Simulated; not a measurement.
**ZnO₂: single-point calculation**

ZnO₂ (R-3, 12 atoms in the cell), computed with DFT LDA, scalar-relativistic, plane waves, PAW, PAW set soft_1, no spin polarisation.

The structure derives from a Materials Project entry. Figures and captions count atoms from 1; the log counts them from 0 in places.

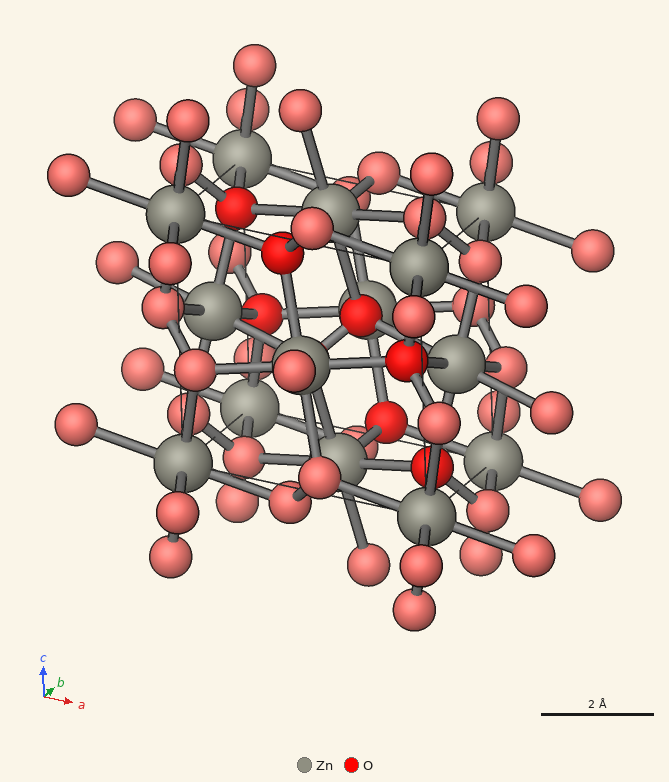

**Figure 1.** The input geometry (ball-and-stick view of the cell of the calculation, seen slightly off an axis; neighbours outside the cell are drawn fainter). An atom can appear more than once, as a periodic image. Near neighbours in the periodic cell (some may lie outside the picture): Zn has 6 O at 1.94 to 2.12 Å; O has 1 O at 1.26 to 1.49 Å and 3 Zn at 1.94 to 2.12 Å.

**The input**
```yaml
crystal:
  lattice:
    - [4.7213368147, -0.2772552393, -0.2772552393]
    - [-0.2772552393, 4.7213368147, -0.2772552393]
    - [-0.2772552393, -0.2772552393, 4.7213368147]
  atoms:
    - { symbol: Zn, position: [0.0, 0.5, 0.5] }
    - { symbol: Zn, position: [0.5, 0.5, 0.0] }
    - { symbol: Zn, position: [0.5, 0.0, 0.5] }
    - { symbol: Zn, position: [0.0, 0.0, 0.0] }
    - { symbol: O, position: [0.4124106084, 0.0875893916, 0.9124106084] }
    - { symbol: O, position: [0.0875893916, 0.9124106084, 0.4124106084] }
    - { symbol: O, position: [0.9124106084, 0.4124106084, 0.0875893916] }
    - { symbol: O, position: [0.5875893916, 0.5875893916, 0.5875893916] }
    - { symbol: O, position: [0.4124106084, 0.4124106084, 0.4124106084] }
    - { symbol: O, position: [0.0875893916, 0.5875893916, 0.9124106084] }
    - { symbol: O, position: [0.9124106084, 0.0875893916, 0.5875893916] }
    - { symbol: O, position: [0.5875893916, 0.9124106084, 0.0875893916] }
basis:
  ecutwfc: 520.0
kpoints:
  mp_grid: { grid: [6, 6, 6] }
hamiltonian:
  xc: lda
  pseudopotentials: { kind: paw, paw: { folder: soft_1 } }
scf:
  occupations: { method: gaussian, width: 0.05 }
output:
  forces: true
  stress: true
  eigenvalues: true
  write_density: true
  write_potential: true
  elf: true
  volumetric_format: npy
```

Hardware: 4 threads of Arm Neoverse V1, 24 GiB of memory available, shared host.

Launch command:
```bash
dft run input.yaml --threads 4 --pin off --max-ram 8192MiB --backend cpu --events-out ev --progress --plain --runs-dir out
```

**Output**
```
Warning: [file] the record states the generating functional pbe (its physics header spells it `PBE`), which answers neither for hamiltonian.xc's functional nor for the lda family's — results may be inconsistent (PPs are generated against a specific XC)
Warning: [file] the record states the generating functional pbe (its physics header spells it `PBE`), which answers neither for hamiltonian.xc's functional nor for the lda family's — results may be inconsistent (PPs are generated against a specific XC)
Engine: dft, aarch64-unknown-linux-gnu
Pseudopotentials: kind: paw
Pseudopotential: Zn, paw, valence charge 12, recommended cutoff 420 eV (normal), [file]
Pseudopotential: O, paw, valence charge 6, recommended cutoff 420 eV (normal), [file]
Functional definition: SPW92
  exchange = slater_x
  correlation = pw_c
Crystal: 12 atoms, lattice volume = 104.112 Å³
Basis set: ecut = 520 eV, 2793 PW (Γ)
Bands: 60, of which v1, the nominal top of the filled ones, is band 48 counted from 1 (47 counted from 0)
Symmetry: 6 space group operations
Space group: R-3 (ITA 148), of the structure as read, at distance tolerance 4.7e-5 Å
k-points: 40 of 216
Non-local potential: Zn, projectors of the file, l = 0: 2, l = 1: 2, l = 2: 3, l = 3: 1
Non-local potential: O, projectors of the file, l = 0: 2, l = 1: 2, l = 2: 1
PAW form: soft (Blöchl's): semilocal exchange-correlation on the pseudo side does not see the compensation charge
PAW frozen core: Zn, regenerated for the run's functional, and the local potential with it (the file was generated under x = pbe(κ = 0.804, μ = 0.2195149727645171), c = pbe(β = 0.06672455060314922))
PAW frozen core: O, regenerated for the run's functional, and the local potential with it (the file was generated under x = pbe(κ = 0.804, μ = 0.2195149727645171), c = pbe(β = 0.06672455060314922))
PAW one-centre angular grid: Zn, 590 points (default); XC on 64 Gauss nodes
PAW one-centre angular grid: O, 110 points (default); XC on 64 Gauss nodes
Initial density: superposition of atomic densities (chi_scale 0.1, normalization cell, long waves kept (reshape's long-wave potential 0.00 eV rms))
Initial wavefunctions: pseudopotential atomic-orbital guess
Functional: x = slater, c = lda
SCF iter   1: F=—  HF=-17422.507145 eV  |F-HF|=—  |Δ(HF+E_count)|=         —  Δρ=1.86e-1  dr2=2.13e1  ethr=3.10e-3  ⟨swp⟩=6.3  Hψ=10434  notcnv=0  defer=23
preconditioner: auto → Resta (q_TF=auto, 2.692 Å⁻¹)  ε∞=6.1  [insulator: Δε(μ)=2.012 eV  Ē_g=15.789 eV  σ=0.050 eV  W_gap=1.00  n_scr=26 (ndim 8)  ℏωp=35.7 eV  f_vac=0.000  D(μ)=0.00/eV (n_scr^D=0)  ε∞_Penn≈6.1]
SCF iter   2: F=—  HF=-17415.896344 eV  |F-HF|=—  |Δ(HF+E_count)|=    6.61e0  Δρ=6.61e-2  dr2=2.79e0  ethr=3.10e-3  ⟨swp⟩=3.9  Hψ=6057  notcnv=0  defer=246
SCF iter   3: F=—  HF=-17414.511433 eV  |F-HF|=—  |Δ(HF+E_count)|=    1.38e0  Δρ=3.16e-2  dr2=7.95e-1  ethr=2.90e-3  ⟨swp⟩=2.0  Hψ=4478  notcnv=0  defer=247
SCF iter   4: F=—  HF=-17414.299705 eV  |F-HF|=—  |Δ(HF+E_count)|=   2.12e-1  Δρ=1.54e-2  dr2=8.43e-2  ethr=8.28e-4  ⟨swp⟩=3.0  Hψ=4122  notcnv=0  defer=247
SCF iter   5: F=—  HF=-17414.349406 eV  |F-HF|=—  |Δ(HF+E_count)|=   4.97e-2  Δρ=4.07e-3  dr2=9.97e-3  ethr=8.78e-5  ⟨swp⟩=2.1  Hψ=4493  notcnv=0  defer=254
SCF iter   6: F=—  HF=-17414.345279 eV  |F-HF|=—  |Δ(HF+E_count)|=   4.13e-3  Δρ=1.60e-3  dr2=1.37e-3  ethr=1.04e-5  ⟨swp⟩=2.0  Hψ=3749  notcnv=0  defer=254
SCF iter   7: F=—  HF=-17414.345058 eV  |F-HF|=—  |Δ(HF+E_count)|=   2.21e-4  Δρ=6.33e-4  dr2=2.36e-4  ethr=1.43e-6  ⟨swp⟩=2.0  Hψ=3503  notcnv=0  defer=254
SCF iter   8: F=—  HF=-17414.345101 eV  |F-HF|=—  |Δ(HF+E_count)|=   4.30e-5  Δρ=1.53e-4  dr2=2.01e-5  ethr=2.46e-7  ⟨swp⟩=2.0  Hψ=3560  notcnv=0  defer=254
SCF iter   9: F=—  HF=-17414.345097 eV  |F-HF|=—  |Δ(HF+E_count)|=   3.15e-6  Δρ=2.21e-5  dr2=6.24e-7  ethr=2.09e-8  ⟨swp⟩=2.6  Hψ=4079  notcnv=0  defer=254
SCF iter  10: F=-17414.345097 eV  HF=-17414.345097 eV  |F-HF|=2.23e-8  |Δ(HF+E_count)|=   8.76e-8  Δρ=5.21e-6  dr2=4.05e-8  ethr=1.04e-10  ⟨swp⟩=17.9  Hψ=20951  notcnv=0
SCF 1 converged in 10 iterations: F = -17414.345097 eV  dr2 = 4.05e-8
  greatest PAW one-centre occupation: 0.995 electrons in one spin orbital (limit 2), on the Zn atom at site 0 (counted from 0), in its partial waves of l = 2
```

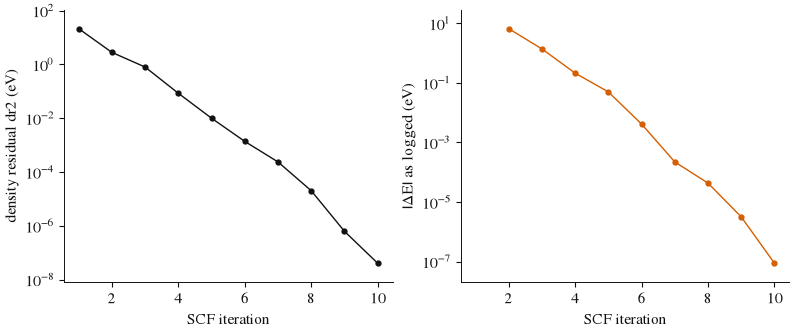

**Figure 2.** Convergence of the self-consistent field: density residual dr2 and size of the energy change against the SCF iteration. The residual falls at every step.

```
SCF converged after 10 iterations
Free energy (F): -17414.345097 eV
Harris-Foulkes:  -17414.345097 eV  (|F-HF|=2.23e-8)
Internal energy: -17414.345097 eV  (E = F + TS)
E sigma→0 (E₀):  -17414.345097 eV
Fermi energy:    11.487381 eV
--- Per-component energies (eV) ---
  E_band       = 254.379460
  E_kinetic    = 1938.708448
  E_local      = -9014.791247  (includes V_loc(G=0)·N_el)
  E_nonlocal   = 3757.536100
  E_hartree    = 3282.178242
  E_xc         = -872.074030
  E_vxc        = -928.009936  (∫ρ·V_xc dr)
  E_paw        = -8526.491387  (= ΣΔE_a)
  E_vpaw       = -2063.421453  (= ΣTr[D̂ρ^β])
  E_aug_tail   = 0.002006  (compensation charges beyond the density's cutoff)
  E_ewald      = -7986.417176
  E_core_change = 7.003946  (= ΣΔE_core)
  E_smearing   = -0.000000  (= −TS)
  E_closure    = -0.000000  (closes the sum)
  Σ components = -17414.345097   (vs F -17414.345097, Δ=0.00e0)
--- Forces (eV/Å), atoms counted from 1 ---
  atom   1  Zn    -0.00000000     0.00000000     0.00000000
  atom   2  Zn     0.00000000     0.00000000    -0.00000000
  atom   3  Zn    -0.00000000     0.00000000    -0.00000000
  atom   4  Zn     0.00000000    -0.00000000     0.00000000
  atom   5  O      0.05497512    -1.51238934     0.15415659
  atom   6  O     -1.51238934     0.15415659     0.05497512
  atom   7  O      0.15415659     0.05497512    -1.51238934
  atom   8  O      4.91233243     4.91233243     4.91233243
  atom   9  O     -4.91233243    -4.91233243    -4.91233243
  atom  10  O     -0.15415659    -0.05497512     1.51238934
  atom  11  O      1.51238934    -0.15415659    -0.05497512
  atom  12  O     -0.05497512     1.51238934    -0.15415659
  max |Σ_I F_I| component: 8.88e-16 eV/Å
--- Stress (GPa, compression-positive) ---
       15.770708      16.065091      16.065091
       16.065091      15.770708      16.065091
       16.065091      16.065091      15.770708
  P = ⅓ Tr σ = 15.7707 GPa (157.707 kbar)
--- Band table (eV; the first three rows and the last of 40) ---
  k-point 0: bands = ["-14.6535", "-12.5926", "-11.7501", "-11.7501", "-6.2457", "-6.2457", "-6.1102", "-3.9397", "1.4148", "1.4148", "1.5710", "1.9843", "2.3752", "2.3752", "3.0793", "3.4775", "3.4775", "3.7067", "3.7244", "3.7244", "3.8503", "3.8503", "4.2689", "4.4596", "4.4596", "4.5360", "4.5490", "4.5490", "4.6599", "4.6600", "4.6600", "4.7684", "4.7684", "4.8757", "4.8757", "4.8846", "5.2707", "5.5121", "5.5121", "5.6040", "6.7224", "7.1855", "7.1855", "9.9676", "9.9676", "10.0792", "10.8735", "10.8735", "12.7600", "12.7600", "12.8944", "13.7246", "17.3566", "17.5855", "17.8892", "17.8892", "19.9449", "19.9449", "21.2175", "21.2175"]
  k-point 1: bands = ["-14.6415", "-12.5496", "-11.8014", "-11.7382", "-6.2716", "-6.2474", "-6.1378", "-3.9574", "1.3122", "1.4092", "1.5038", "1.8983", "2.3628", "2.4635", "2.9851", "3.2060", "3.3241", "3.5305", "3.6842", "3.7344", "3.9120", "4.0306", "4.1588", "4.3492", "4.4275", "4.4954", "4.5477", "4.6432", "4.7155", "4.7861", "4.7922", "4.8554", "4.8742", "4.8844", "4.9635", "5.0922", "5.3982", "5.5568", "5.7149", "5.8376", "6.7742", "7.2640", "7.3913", "9.7494", "9.8705", "10.0042", "10.6238", "10.8616", "12.4721", "12.7125", "12.8788", "14.1605", "17.0723", "17.4713", "17.7990", "18.1707", "19.8199", "19.9609", "21.0049", "21.1291"]
  k-point 2: bands = ["-14.6174", "-12.4366", "-11.9315", "-11.7142", "-6.3376", "-6.2445", "-6.1830", "-3.9902", "1.0876", "1.1900", "1.5870", "1.7390", "2.2788", "2.6679", "2.8090", "3.0952", "3.1591", "3.3899", "3.6169", "3.7335", "3.8648", "4.0187", "4.1850", "4.2876", "4.4611", "4.5281", "4.5331", "4.6683", "4.7075", "4.8271", "4.8446", "4.9136", "4.9447", "5.0580", "5.1632", "5.2435", "5.5540", "5.6743", "6.0809", "6.6483", "6.8565", "7.7007", "7.9826", "9.0506", "9.4463", "9.9442", "10.0932", "10.8358", "12.2432", "12.5660", "12.8488", "14.8191", "16.5214", "17.3278", "17.6550", "18.4950", "19.4343", "19.8694", "20.4801", "20.7756"]
  k-point 39: bands = ["-14.5560", "-12.0496", "-12.0496", "-11.6873", "-6.6549", "-6.6549", "-6.5227", "-4.3109", "1.2618", "1.3629", "1.3629", "1.9622", "2.4066", "2.5787", "2.5787", "2.5812", "2.5812", "2.6647", "2.9423", "2.9423", "4.5189", "4.5189", "4.5528", "4.5728", "4.5728", "4.6955", "4.8010", "4.8010", "4.8411", "4.9268", "4.9268", "5.0126", "5.9624", "5.9624", "6.0100", "6.3183", "6.9012", "6.9012", "7.1199", "7.2749", "7.2749", "7.6740", "7.8305", "7.8305", "7.9105", "7.9105", "9.3505", "9.3505", "13.0759", "13.0759", "13.3046", "15.9680", "16.6231", "17.2463", "17.2463", "17.4408", "17.8600", "17.8726", "17.8726", "19.2316"]
```

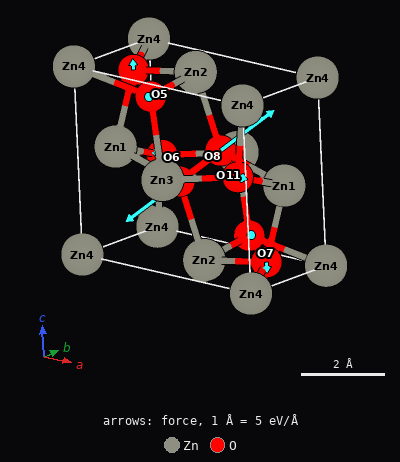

**Figure 3.** Forces on the atoms as teal arrows (ball-and-stick view of the cell of the calculation, seen slightly off an axis; atoms are numbered from 1 in the order of the input). The largest act on O8, O9 (8.51 eV/Å). The geometry is not a stationary point of this energy.

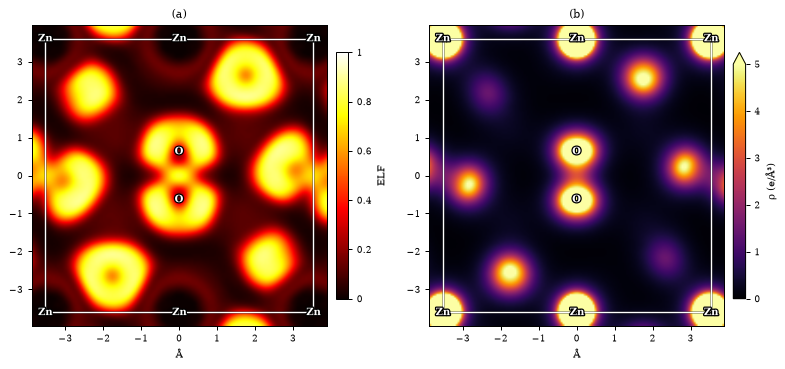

**Figure 4.** (a) electron localisation function; (b) valence pseudo-density on the (100) plane of the conventional cell. O–O (1.26 Å): ρ at the midpoint is about 3 e/Å³; the ELF peaks at about 0.80 between the atoms (localised, shared-pair bonding). Away from the nuclei the density in this plane falls to 0.05 e/Å³ at its lowest. Core electrons are frozen (PAW), so the fields are smoothed inside the atomic spheres.

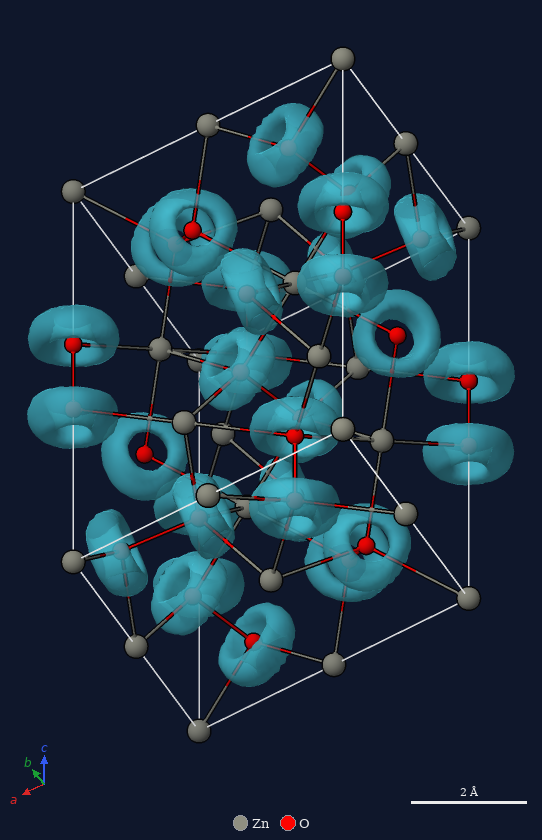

**Figure 5.** Isosurface of the ELF at 0.8 (cyan), seen at an oblique angle. Only the valence region is drawn (cores and ρ < 0.01 e/Å³ removed). Sticks mark near contacts. The outline is the cell set on symmetry axes. Along the contacts the grid gives the following. O–O (1.26 Å): the ELF peaks at about 0.80 between the atoms, as expected for localised, shared-pair bonding. Zn–O (1.94 Å): the ELF is about 0.25 at the midpoint.

**Summary**

- outcome: converged
- space group (tolerance 0.01 Å): R-3 (148)
- electrons treated: 96
- free energy: −17414.3451 eV
- Fermi energy: 11.487 eV
- gap on the k-point mesh: 1.23 eV
- pressure: 15.77 GPa
- largest force (length of the vector): 8.508 eV/Å
- wall time: 11 s (CPU time 42 s)
- peak memory: 0.64 GiB

The program warns: the PAW datasets were made with another functional. The cell is under a pressure of 15.8 GPa at this level, so it is not at its equilibrium volume.
